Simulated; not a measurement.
## Geometry relaxation, with input and output: Al15NiN16 (charge −1) (part 1 of 3)

System: Al15NiN16 (defect cell, 32 atoms in the cell, total charge −1).
Method: DFT PBE, scalar-relativistic, plane waves, PAW, spin-polarised.

The structure derives from a Materials Project entry. It belongs to a series of runs on one base structure; here: Ni on a Al site (a), charge -1, atoms relaxed at the host's cell. Figures and captions count atoms from 1; the log counts them from 0 in places.

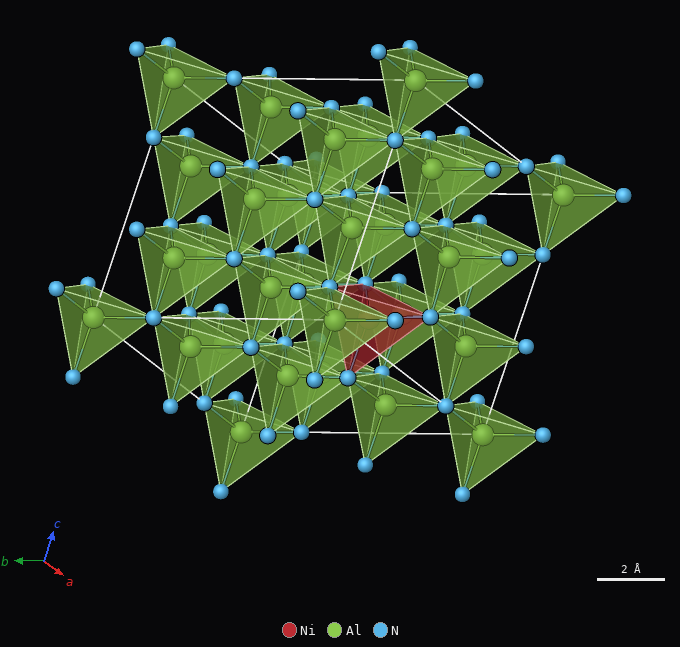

**Figure 1.** The starting structure (polyhedral view of the cell of the calculation, seen at an oblique angle; polyhedra are completed across the faces of the cell). An atom can appear more than once, as a periodic image.

The input:
```yaml
crystal:
  lattice:
    - [-4.4031742015, 4.4031742015, -4.4031742015]
    - [4.4031742015, -4.4031742015, -4.4031742015]
    - [-4.4031742015, -4.4031742015, 4.4031742015]
  atoms:
    - { symbol: Ni, position: [0.5022782054, 0.2479941293, 0.2441900594], spin: 2.0 }
    - { symbol: Al, position: [0.2514287627, 0.2503342424, 0.5012856459] }
    - { symbol: Al, position: [0.0004841626, 0.250393086, 0.7497671433] }
    - { symbol: Al, position: [0.7519355637, 0.0012717867, 0.2497559775] }
    - { symbol: Al, position: [0.7521319103, 0.2503458928, 0.0007437525] }
    - { symbol: Al, position: [0.5004784681, 0.0013513483, 0.5013624787] }
    - { symbol: Al, position: [0.2488808768, -0.0012562877, 0.7491675686] }
    - { symbol: Al, position: [0.0004738483, 0.750356622, 0.2497761624] }
    - { symbol: Al, position: [0.9998513785, 0.9987599703, 0.9982001188] }
    - { symbol: Al, position: [0.7495141118, 0.7509171711, 0.498848982] }
    - { symbol: Al, position: [0.5004717671, 0.7503647062, 0.7497510835] }
    - { symbol: Al, position: [0.251471072, 0.501995195, 0.2497933806] }
    - { symbol: Al, position: [0.2489870421, 0.7497893818, -0.0017442772] }
    - { symbol: Al, position: [0.0010998819, 0.4993363975, 0.4987599776] }
    - { symbol: Al, position: [0.7494874221, 0.4993938632, 0.7503391325] }
    - { symbol: Al, position: [0.5004732329, 0.5019202247, 0.0007171434] }
    - { symbol: "N", position: [0.5002751621, -0.0056910152, 0.2510403887] }
    - { symbol: "N", position: [0.2501107284, -3.2765e-06, 0.4998013694] }
    - { symbol: "N", position: [9.69523e-05, 0.0003929918, 0.749429292] }
    - { symbol: "N", position: [0.7508429058, 0.7506751286, 0.2497748433] }
    - { symbol: "N", position: [0.7504739528, -3.57386e-05, -0.0005975501] }
    - { symbol: "N", position: [0.5004795344, 0.7507313172, 0.5001484956] }
    - { symbol: "N", position: [0.2504520204, 0.7499442627, 0.7493880953] }
    - { symbol: "N", position: [0.0008568991, 0.5007075033, 0.2497401751] }
    - { symbol: "N", position: [0.0001303307, 0.7499845029, -0.0002295559] }
    - { symbol: "N", position: [0.7597394014, 0.5077024785, 0.5068878071] }
    - { symbol: "N", position: [0.5004372587, 0.5007000373, 0.7501081992] }
    - { symbol: "N", position: [0.2422643649, 0.2531484919, 0.2488815666] }
    - { symbol: "N", position: [0.2501084383, 0.500316227, -0.0006150599] }
    - { symbol: "N", position: [0.0008172022, 0.2502982729, 0.5001050134] }
    - { symbol: "N", position: [0.7508363547, 0.2503880377, 0.750148411] }
    - { symbol: "N", position: [0.5025712871, 0.2520300851, -0.0045957962] }
  host:
    lattice:
      - [0.0, 2.2015871008, 2.2015871008]
      - [2.2015871008, 0.0, 2.2015871008]
      - [2.2015871008, 2.2015871008, 0.0]
    atoms:
      - { symbol: Al, position: [0.0, 0.0, 0.0] }
      - { symbol: "N", position: [0.75, 0.75, 0.75] }
total_charge: -1
basis:
  ecutwfc: 420
  xc_grid: 2
kpoints:
  mp_grid: { grid: [2, 2, 2], shift: [0.5, 0.5, 0.5] }
hamiltonian:
  xc: pbe
scf:
  occupations: { method: gaussian, width: 0.01 }
output:
  forces: true
  stress: false
  eigenvalues: true
  populations: true
  charged_corrections:
    defect_position: [0.5, 0.25, 0.25]
    epsilon: [[8.6591, 0.0, 0.0], [0.0, 8.6591, 0.0], [0.0, 0.0, 8.6591]]
  write_density: true
  write_potential: true
  elf: true
  volumetric_format: npy
magnetization:
  spin_polarized: true
relax:
  adjacent_minimum: "off"
  f_tol: 0.025
  max_steps: 45
```

Hardware: 4 threads of Arm Neoverse V1, 24 GiB of memory available, shared host.

Command:
```bash
dft run input.yaml --threads 4 --pin off --max-ram 10240MiB --backend cpu --events-out ev --progress --plain --runs-dir out
```

Log:
```
Engine: dft, aarch64-unknown-linux-gnu
Pseudopotentials: kind: paw
Pseudopotential: Ni, paw, valence charge 18, recommended cutoff 420 eV (normal), Ni.paw
Pseudopotential: Al, paw, valence charge 3, recommended cutoff 420 eV (normal), Al.paw
Pseudopotential: N, paw, valence charge 5, recommended cutoff 420 eV (normal), N.paw
Functional definition: PBE
  parameter kappa = 0.804
  parameter beta = 0.06672455060314922
  exchange = pbe_x(kappa = kappa, mu = beta*pi^2/3)
  correlation = pbe_c(beta = beta)
Crystal: 32 atoms, lattice volume = 341.474 Å³
Basis set: ecut = 420 eV, 6699 PW (Γ), exchange–correlation on 108×108×108 points (8 copies of the dense FFT grid, shifted against one another)
Bands: 105, of which v1, the nominal top of the filled ones, is band 72 counted from 1 (71 counted from 0)
Symmetry: 1 space group operations
Space group: P1 (ITA 1), of the structure as read, at distance tolerance 7.0e-5 Å
Magnetic group: BNS 1.1 (UNI 1), of the structure as read, at distance tolerance 7.0e-5 Å
k-points: 4 of 8 (time reversal used)
Non-local potential: Ni, projectors of the file, l = 0: 3, l = 1: 2, l = 2: 3, l = 3: 1
Non-local potential: Al, projectors of the file, l = 0: 2, l = 1: 2, l = 2: 1
Non-local potential: N, projectors of the file, l = 0: 2, l = 1: 2, l = 2: 1
PAW form: soft (Blöchl's): semilocal exchange-correlation on the pseudo side does not see the compensation charge
PAW one-centre angular grid: Ni, 590 points (default); XC on 64 Gauss nodes
PAW one-centre angular grid: Al, 110 points (default); XC on 64 Gauss nodes
PAW one-centre angular grid: N, 110 points (default); XC on 64 Gauss nodes
Initial density: superposition of atomic densities (chi_scale 0.1, normalization cell, long waves kept (reshape's long-wave potential 0.22 eV rms))
Starting moments: Σ|m| = 2 μB on 1 of 32 sites
Initial wavefunctions: pseudopotential atomic-orbital guess
Functional: x = pbe(κ = 0.804, μ = 0.2195149727645171), c = pbe(β = 0.06672455060314922)
SCF iter   1: F=—  HF=-20092.687488 eV  |F-HF|=—  |Δ(HF+E_count)|=         —  Δρ=6.74e-2 (↑6.31e-2 ↓6.74e-2)  dr2=6.79e1  dr2_m=3.91e-1  M=2.000 μB ∫|m|=2.011 μB  β_m=0.30  ethr=3.10e-3  ⟨swp⟩=6.2  Hψ=3590  notcnv=0  defer=73
Mixer restart at iter 1: flushing history
preconditioner: auto → Resta (q_TF=auto, 2.363 Å⁻¹)  ε∞=4.0  [insulator: Δε(μ)=0.020 eV  Ē_g=13.622 eV  σ=0.010 eV  W_gap=0.61  n_scr=78 (ndim 8)  ℏωp=23.4 eV  f_vac=0.000  D(μ)=43.48/eV (n_scr^D=626)  ε∞_Penn≈4.0]
spin=Collinear: Resta preconditioning applied to the charge; magnetization (m = ρ↑ − ρ↓) channel mixes plain (no charge-response kernel on spin).
SCF iter   2: F=—  HF=-20079.200780 eV  |F-HF|=—  |Δ(HF+E_count)|=    1.35e1  Δρ=3.31e-2 (↑3.08e-2 ↓3.31e-2)  dr2=1.63e1  dr2_m=2.06e-1  M=2.000 μB ∫|m|=2.024 μB  β_m=0.43  ethr=3.10e-3  ⟨swp⟩=3.0  Hψ=1645  notcnv=0  defer=200
SCF iter   3: F=—  HF=-20075.614794 eV  |F-HF|=—  |Δ(HF+E_count)|=    3.59e0  Δρ=1.98e-2 (↑1.33e-2 ↓1.98e-2)  dr2=2.26e0  dr2_m=1.48e-1  M=2.000 μB ∫|m|=2.031 μB  β_m=0.54  ethr=3.10e-3  ⟨swp⟩=2.0  Hψ=1473  notcnv=0  defer=217
SCF iter   4: F=—  HF=-20075.817046 eV  |F-HF|=—  |Δ(HF+E_count)|=   2.02e-1  Δρ=1.17e-2 (↑1.17e-2 ↓9.91e-3)  dr2=8.69e-1  dr2_m=1.52e-2  M=2.000 μB ∫|m|=2.055 μB  β_m=0.53  ethr=1.57e-3  ⟨swp⟩=2.5  Hψ=1514  notcnv=0  defer=217
SCF iter   5: F=—  HF=-20075.645908 eV  |F-HF|=—  |Δ(HF+E_count)|=   1.71e-1  Δρ=4.56e-3 (↑1.16e-3 ↓4.56e-3)  dr2=2.51e-2  dr2_m=1.71e-2  M=2.000 μB ∫|m|=2.064 μB  β_m=0.76  ethr=6.04e-4  ⟨swp⟩=2.0  Hψ=1583  notcnv=0  defer=217
SCF iter   6: F=—  HF=-20075.665458 eV  |F-HF|=—  |Δ(HF+E_count)|=         —  Δρ=3.74e-3 (↑8.07e-4 ↓3.74e-3)  dr2=1.74e-2  dr2_m=1.09e-2  M=2.000 μB ∫|m|=2.084 μB  β_m=0.76  ethr=1.74e-5  ⟨swp⟩=2.5  Hψ=1446  notcnv=0  defer=217
Mixer restart at iter 6: flushing history
SCF iter   7: F=—  HF=-20075.680553 eV  |F-HF|=—  |Δ(HF+E_count)|=   1.51e-2  Δρ=1.81e-3 (↑1.17e-3 ↓1.81e-3)  dr2=1.25e-2  dr2_m=1.50e-3  M=2.000 μB ∫|m|=2.087 μB  β_m=0.80  ethr=1.21e-5  ⟨swp⟩=2.5  Hψ=1535  notcnv=0  defer=217
SCF iter   8: F=—  HF=-20075.688553 eV  |F-HF|=—  |Δ(HF+E_count)|=   8.00e-3  Δρ=2.94e-3 (↑1.89e-3 ↓2.94e-3)  dr2=5.05e-2  dr2_m=1.53e-3  M=2.000 μB ∫|m|=2.094 μB  β_m=0.80  ethr=8.65e-6  ⟨swp⟩=2.5  Hψ=1544  notcnv=0  defer=217
SCF iter   9: F=—  HF=-20075.680213 eV  |F-HF|=—  |Δ(HF+E_count)|=   8.34e-3  Δρ=6.30e-4 (↑1.26e-4 ↓6.30e-4)  dr2=3.05e-4  dr2_m=3.29e-4  M=2.000 μB ∫|m|=2.092 μB  β_m=0.90  ethr=8.65e-6  ⟨swp⟩=2.5  Hψ=1535  notcnv=0  defer=217
SCF iter  10: F=—  HF=-20075.680726 eV  |F-HF|=—  |Δ(HF+E_count)|=   5.13e-4  Δρ=3.90e-4 (↑1.14e-4 ↓3.90e-4)  dr2=2.22e-4  dr2_m=1.18e-4  M=2.000 μB ∫|m|=2.093 μB  β_m=0.95  ethr=2.12e-7  ⟨swp⟩=2.0  Hψ=1491  notcnv=0  defer=217
SCF iter  11: F=—  HF=-20075.680990 eV  |F-HF|=—  |Δ(HF+E_count)|=   2.64e-4  Δρ=2.57e-4 (↑7.81e-5 ↓2.57e-4)  dr2=9.41e-5  dr2_m=5.07e-5  M=2.000 μB ∫|m|=2.094 μB  β_m=0.98  ethr=1.54e-7  ⟨swp⟩=2.0  Hψ=1424  notcnv=0  defer=217
SCF iter  12: F=—  HF=-20075.681166 eV  |F-HF|=—  |Δ(HF+E_count)|=   1.75e-4  Δρ=1.64e-4 (↑8.84e-5 ↓1.64e-4)  dr2=1.23e-4  dr2_m=1.12e-5  M=2.000 μB ∫|m|=2.095 μB  β_m=0.93  ethr=6.54e-8  ⟨swp⟩=2.5  Hψ=1437  notcnv=0  defer=217
SCF iter  13: F=—  HF=-20075.681169 eV  |F-HF|=—  |Δ(HF+E_count)|=   3.34e-6  Δρ=9.45e-5 (↑3.93e-5 ↓9.45e-5)  dr2=2.97e-5  dr2_m=5.03e-6  M=2.000 μB ∫|m|=2.095 μB  β_m=0.97  ethr=6.54e-8  ⟨swp⟩=2.0  Hψ=1412  notcnv=0  defer=217
SCF iter  14: F=—  HF=-20075.681176 eV  |F-HF|=—  |Δ(HF+E_count)|=   6.76e-6  Δρ=5.85e-5 (↑1.91e-5 ↓5.85e-5)  dr2=8.18e-6  dr2_m=2.18e-6  M=2.000 μB ∫|m|=2.095 μB  β_m=0.98  ethr=2.06e-8  ⟨swp⟩=2.0  Hψ=1416  notcnv=0  defer=217
SCF iter  15: F=-20075.681172 eV  HF=-20075.681181 eV  |F-HF|=8.63e-6  |Δ(HF+E_count)|=   4.76e-6  Δρ=5.54e-5 (↑2.47e-5 ↓5.54e-5)  dr2=9.95e-6  dr2_m=1.72e-6  M=2.000 μB ∫|m|=2.095 μB  ethr=5.68e-9  ⟨swp⟩=18.6  Hψ=8410  notcnv=0
SCF 1 converged in 15 iterations: F = -20075.681172 eV  dr2 = 9.95e-6
  greatest PAW one-centre occupation: 1.001 electrons in one spin orbital (limit 2), on the Ni atom at site 0 (counted from 0), in its partial waves of l = 1
relax step   1: F+E_penalty+E_count = -20075.68117188 eV  Δ(F+E_penalty+E_count) = +0.000e0 eV  max|allowed force component| = 1.052e0 eV/Å  Δτ_max = 0.0000 Å  (15 SCF iters, dr2 threshold 1.56e-5 eV, accepted)
Initial density: handed on by an earlier stage of this run
Starting moments: Σ|m| = 2 μB on 1 of 32 sites; this step starts from the density that it was given
Initial wavefunctions: those handed on with the density
iter 1 solved again at ethr=1.33e-5 eV; its pass at ethr=3.10e-3 eV (dr2=1.91e-2 eV) is discarded
SCF iter   1: F=—  HF=-20075.819848 eV  |F-HF|=—  |Δ(HF+E_count)|=         —  Δρ=2.39e-3 (↑1.11e-3 ↓2.39e-3)  dr2=1.98e-2  dr2_m=3.49e-3  M=2.000 μB ∫|m|=2.093 μB  β_m=0.65  ethr=1.33e-5  ⟨swp⟩=2.0  Hψ=2164  notcnv=0  defer=217
preconditioner: auto → Resta (q_TF=auto, 2.363 Å⁻¹)  ε∞=4.4  [insulator: Δε(μ)=0.228 eV  Ē_g=12.640 eV  σ=0.010 eV  W_gap=1.00  n_scr=78 (ndim 8)  ℏωp=23.4 eV  f_vac=0.000  D(μ)=0.00/eV (n_scr^D=0)  ε∞_Penn≈4.4]
spin=Collinear: Resta preconditioning applied to the charge; magnetization (m = ρ↑ − ρ↓) channel mixes plain (no charge-response kernel on spin).
SCF iter   2: F=—  HF=-20075.821082 eV  |F-HF|=—  |Δ(HF+E_count)|=   1.23e-3  Δρ=1.05e-3 (↑7.68e-4 ↓1.05e-3)  dr2=5.92e-3  dr2_m=4.86e-4  M=2.000 μB ∫|m|=2.094 μB  β_m=0.49  ethr=1.33e-5  ⟨swp⟩=2.6  Hψ=1474  notcnv=0  defer=217
SCF iter   3: F=—  HF=-20075.821792 eV  |F-HF|=—  |Δ(HF+E_count)|=   7.10e-4  Δρ=5.42e-4 (↑3.80e-4 ↓5.42e-4)  dr2=1.18e-3  dr2_m=1.88e-4  M=2.000 μB ∫|m|=2.093 μB  β_m=0.49  ethr=4.11e-6  ⟨swp⟩=2.1  Hψ=1463  notcnv=0  defer=217
SCF iter   4: F=—  HF=-20075.822000 eV  |F-HF|=—  |Δ(HF+E_count)|=   2.08e-4  Δρ=2.77e-4 (↑7.71e-5 ↓2.77e-4)  dr2=3.15e-4  dr2_m=4.47e-5  M=2.000 μB ∫|m|=2.093 μB  β_m=0.61  ethr=8.17e-7  ⟨swp⟩=2.0  Hψ=1570  notcnv=0  defer=217
SCF iter   5: F=—  HF=-20075.822217 eV  |F-HF|=—  |Δ(HF+E_count)|=   2.17e-4  Δρ=1.64e-4 (↑5.14e-5 ↓1.64e-4)  dr2=1.27e-4  dr2_m=2.27e-5  M=2.000 μB ∫|m|=2.093 μB  β_m=0.78  ethr=2.19e-7  ⟨swp⟩=2.0  Hψ=1287  notcnv=0  defer=217
SCF iter   6: F=—  HF=-20075.822306 eV  |F-HF|=—  |Δ(HF+E_count)|=   8.94e-5  Δρ=3.36e-5 (↑2.09e-5 ↓3.36e-5)  dr2=6.05e-6  dr2_m=1.19e-6  M=2.000 μB ∫|m|=2.093 μB  β_m=0.87  ethr=8.80e-8  ⟨swp⟩=2.0  Hψ=1416  notcnv=0  defer=217
SCF iter   7: F=-20075.822303 eV  HF=-20075.822307 eV  |F-HF|=4.01e-6  |Δ(HF+E_count)|=   8.03e-7  Δρ=2.71e-5 (↑1.79e-5 ↓2.71e-5)  dr2=4.81e-6  dr2_m=1.51e-7  M=2.000 μB ∫|m|=2.093 μB  ethr=4.20e-9  ⟨swp⟩=16.6  Hψ=7091  notcnv=0
SCF 2 converged in 7 iterations: F = -20075.822303 eV  dr2 = 4.81e-6
[... from here on the iterations of each SCF are left out, up to the last one ...]
relax step   2: F+E_penalty+E_count = -20075.82230320 eV  Δ(F+E_penalty+E_count) = -1.411e-1 eV  max|allowed force component| = 6.061e-1 eV/Å  Δτ_max = 0.0333 Å  (7 SCF iters, dr2 threshold 6.92e-5 eV, accepted)
preconditioner: auto → Resta (q_TF=auto, 2.363 Å⁻¹)  ε∞=4.4  [insulator: Δε(μ)=0.238 eV  Ē_g=12.653 eV  σ=0.010 eV  W_gap=1.00  n_scr=78 (ndim 8)  ℏωp=23.4 eV  f_vac=0.000  D(μ)=0.00/eV (n_scr^D=0)  ε∞_Penn≈4.4]
spin=Collinear: Resta preconditioning applied to the charge; magnetization (m = ρ↑ − ρ↓) channel mixes plain (no charge-response kernel on spin).
SCF 3 converged in 8 iterations: F = -20075.887305 eV  dr2 = 1.82e-5
relax step   3: F+E_penalty+E_count = -20075.88730485 eV  Δ(F+E_penalty+E_count) = -6.500e-2 eV  max|allowed force component| = 1.632e-1 eV/Å  Δτ_max = 0.0523 Å  (8 SCF iters, dr2 threshold 2.30e-5 eV, accepted)
preconditioner: auto → Resta (q_TF=auto, 2.363 Å⁻¹)  ε∞=4.4  [insulator: Δε(μ)=0.282 eV  Ē_g=12.650 eV  σ=0.010 eV  W_gap=1.00  n_scr=78 (ndim 8)  ℏωp=23.4 eV  f_vac=0.000  D(μ)=0.00/eV (n_scr^D=0)  ε∞_Penn≈4.4]
spin=Collinear: Resta preconditioning applied to the charge; magnetization (m = ρ↑ − ρ↓) channel mixes plain (no charge-response kernel on spin).
SCF 4 converged in 8 iterations: F = -20075.892246 eV  dr2 = 3.80e-7
relax step   4: F+E_penalty+E_count = -20075.89224629 eV  Δ(F+E_penalty+E_count) = -4.941e-3 eV  max|allowed force component| = 6.279e-2 eV/Å  Δτ_max = 0.0134 Å  (8 SCF iters, dr2 threshold 1.93e-6 eV, accepted)
preconditioner: auto → Resta (q_TF=auto, 2.363 Å⁻¹)  ε∞=4.4  [insulator: Δε(μ)=0.286 eV  Ē_g=12.649 eV  σ=0.010 eV  W_gap=1.00  n_scr=78 (ndim 8)  ℏωp=23.4 eV  f_vac=0.000  D(μ)=0.00/eV (n_scr^D=0)  ε∞_Penn≈4.4]
spin=Collinear: Resta preconditioning applied to the charge; magnetization (m = ρ↑ − ρ↓) channel mixes plain (no charge-response kernel on spin).
SCF 5 converged in 11 iterations: F = -20075.893121 eV  dr2 = 2.15e-9
relax step   5: F+E_penalty+E_count = -20075.89312072 eV  Δ(F+E_penalty+E_count) = -8.744e-4 eV  max|allowed force component| = 3.120e-2 eV/Å  Δτ_max = 0.0099 Å  (11 SCF iters, accepted)
SCF iter   1: F=—  HF=-20075.892341 eV  |F-HF|=—  |Δ(HF+E_count)|=         —  Δρ=9.31e-4 (↑1.47e-4 ↓9.31e-4)  dr2=7.90e-4  dr2_m=6.79e-4  M=2.000 μB ∫|m|=2.089 μB  β_m=0.65  ethr=5.46e-6  ⟨swp⟩=3.0  Hψ=1639  notcnv=0  defer=217
preconditioner: auto → Resta (q_TF=auto, 2.363 Å⁻¹)  ε∞=4.4  [insulator: Δε(μ)=0.290 eV  Ē_g=12.649 eV  σ=0.010 eV  W_gap=1.00  n_scr=78 (ndim 8)  ℏωp=23.4 eV  f_vac=0.000  D(μ)=0.00/eV (n_scr^D=0)  ε∞_Penn≈4.4]
spin=Collinear: Resta preconditioning applied to the charge; magnetization (m = ρ↑ − ρ↓) channel mixes plain (no charge-response kernel on spin).
SCF iter   2: F=—  HF=-20075.893214 eV  |F-HF|=—  |Δ(HF+E_count)|=   8.74e-4  Δρ=3.53e-4 (↑6.83e-5 ↓3.53e-4)  dr2=1.13e-4  dr2_m=9.74e-5  M=2.000 μB ∫|m|=2.088 μB  β_m=0.65  ethr=5.49e-7  ⟨swp⟩=2.0  Hψ=1552  notcnv=0  defer=217
SCF iter   3: F=—  HF=-20075.893398 eV  |F-HF|=—  |Δ(HF+E_count)|=   1.84e-4  Δρ=8.38e-5 (↑4.60e-5 ↓8.38e-5)  dr2=2.49e-5  dr2_m=3.15e-6  M=2.000 μB ∫|m|=2.088 μB  β_m=0.63  ethr=7.82e-8  ⟨swp⟩=2.0  Hψ=1424  notcnv=0  defer=217
SCF iter   4: F=—  HF=-20075.893397 eV  |F-HF|=—  |Δ(HF+E_count)|=   1.10e-6  Δρ=4.52e-5 (↑2.71e-5 ↓4.52e-5)  dr2=4.89e-6  dr2_m=1.51e-6  M=2.000 μB ∫|m|=2.088 μB  β_m=0.71  ethr=1.73e-8  ⟨swp⟩=2.0  Hψ=1424  notcnv=0  defer=217
SCF iter   5: F=—  HF=-20075.893398 eV  |F-HF|=—  |Δ(HF+E_count)|=   8.10e-7  Δρ=3.48e-5 (↑1.41e-5 ↓3.48e-5)  dr2=3.40e-6  dr2_m=7.61e-7  M=2.000 μB ∫|m|=2.088 μB  β_m=0.74  ethr=3.40e-9  ⟨swp⟩=2.0  Hψ=1416  notcnv=0  defer=217
SCF iter   6: F=—  HF=-20075.893399 eV  |F-HF|=—  |Δ(HF+E_count)|=   5.52e-7  Δρ=2.42e-5 (↑2.79e-6 ↓2.42e-5)  dr2=4.56e-7  dr2_m=4.78e-7  M=2.000 μB ∫|m|=2.088 μB  β_m=0.87  ethr=2.36e-9  ⟨swp⟩=2.0  Hψ=1412  notcnv=0  defer=217
SCF iter   7: F=—  HF=-20075.893400 eV  |F-HF|=—  |Δ(HF+E_count)|=   1.75e-6  Δρ=1.14e-5 (↑4.45e-6 ↓1.14e-5)  dr2=3.82e-7  dr2_m=8.46e-8  M=2.000 μB ∫|m|=2.088 μB  β_m=0.88  ethr=3.17e-10  ⟨swp⟩=2.8  Hψ=1705  notcnv=0  defer=217
SCF iter   8: F=—  HF=-20075.893401 eV  |F-HF|=—  |Δ(HF+E_count)|=   1.98e-7  Δρ=7.44e-6 (↑3.14e-6 ↓7.44e-6)  dr2=2.75e-7  dr2_m=2.48e-8  M=2.000 μB ∫|m|=2.088 μB  β_m=0.93  ethr=2.65e-10  ⟨swp⟩=2.0  Hψ=1416  notcnv=0  defer=217
SCF iter   9: F=—  HF=-20075.893401 eV  |F-HF|=—  |Δ(HF+E_count)|=   5.45e-8  Δρ=3.83e-6 (↑1.69e-6 ↓3.83e-6)  dr2=8.87e-8  dr2_m=6.04e-9  M=2.000 μB ∫|m|=2.088 μB  β_m=0.96  ethr=1.91e-10  ⟨swp⟩=2.0  Hψ=1404  notcnv=0  defer=217
SCF iter  10: F=-20075.893401 eV  HF=-20075.893401 eV  |F-HF|=3.07e-8  |Δ(HF+E_count)|=   7.69e-9  Δρ=2.37e-6 (↑1.10e-6 ↓2.37e-6)  dr2=3.32e-8  dr2_m=2.85e-9  M=2.000 μB ∫|m|=2.088 μB  ethr=6.16e-11  ⟨swp⟩=13.0  Hψ=6109  notcnv=0
SCF 6 converged in 10 iterations: F = -20075.893401 eV  dr2 = 3.32e-8
relax step   6: F+E_penalty+E_count = -20075.89340068 eV  Δ(F+E_penalty+E_count) = -2.800e-4 eV  max|allowed force component| = 4.911e-3 eV/Å  Δτ_max = 0.0087 Å  (10 SCF iters, accepted)
```

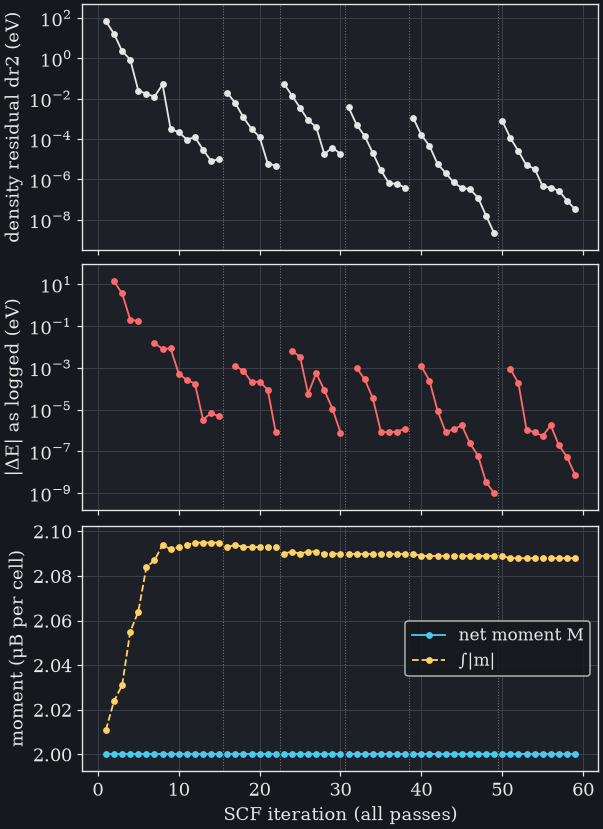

**Figure 2.** Convergence of the self-consistent field: density residual dr2, size of the energy change and magnetic moment against the SCF iteration. The dotted lines part the SCF passes of the relaxation: geometry steps, rejected trials and re-solves on a re-selected basis. The 6 passes take 7 to 15 iterations each, 59 in all. The net moment stays at 2.0 μB per cell.

The PBE relaxation behind this (32 atoms in its input) took 2.1 min of wall time on 4 threads of Arm Neoverse V1. The machine was shared, so the time is rough. The program was a development build.
